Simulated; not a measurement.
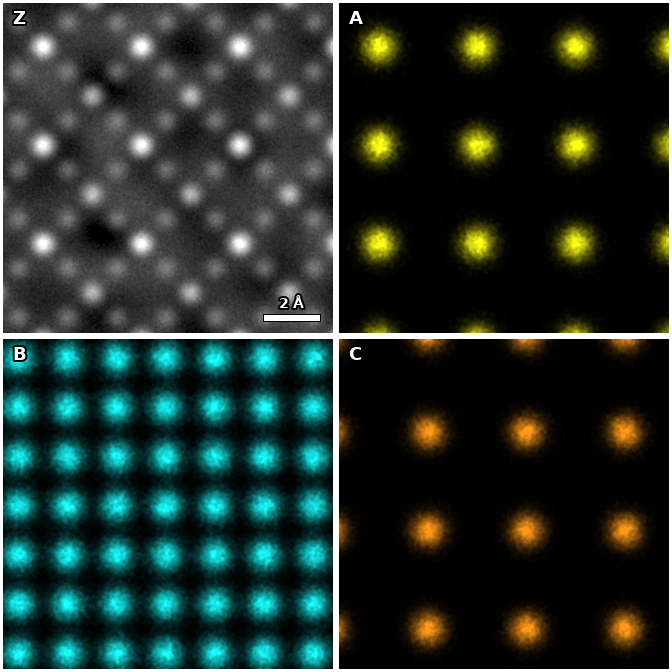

YbInCu4 (F-43m, No. 216) along [001]. Panel Z: The image is simulated as a sum over atoms of Z^1.7, blurred by a 0.57 Å probe (no channelling). The probe carries 25 % of its weight in a tail 2.5 times as wide. The display is stretched by a gamma of 0.65; percentages refer to the linear signal. Shot noise and the speckle of an amorphous layer were added. The other panels are simulated element maps (the number of atoms of one element along the beam, blurred by 0.9 Å, with counting noise; each on its own scale, no channelling). Model: the input geometry of a calculation.

Space group F-43m (No. 216). a = 7.157 Å, b = 7.157 Å, c = 7.157 Å, α = 90.00°, β = 90.00°, γ = 90.00°
```
atom  site  symmetry       x       y       z
  Cu   16e       .3m  0.6254  0.8746  0.8746
  In    4a      -43m  0.0000  0.0000  0.0000
  Yb    4c      -43m  0.2500  0.7500  0.7500
```

> Which element does each lettered map show?

A: Yb, B: Cu, C: In. The projected cell (3.58 × 3.58 Å, 90°) holds 6 columns: 4 of Cu, 1 of In and 1 of Yb. No column is shared by two of the mapped elements.

Cost: the run behind this (6 atoms in its input) took 4.9 s of wall time on 2 threads (processor not recorded). The program was a development build.
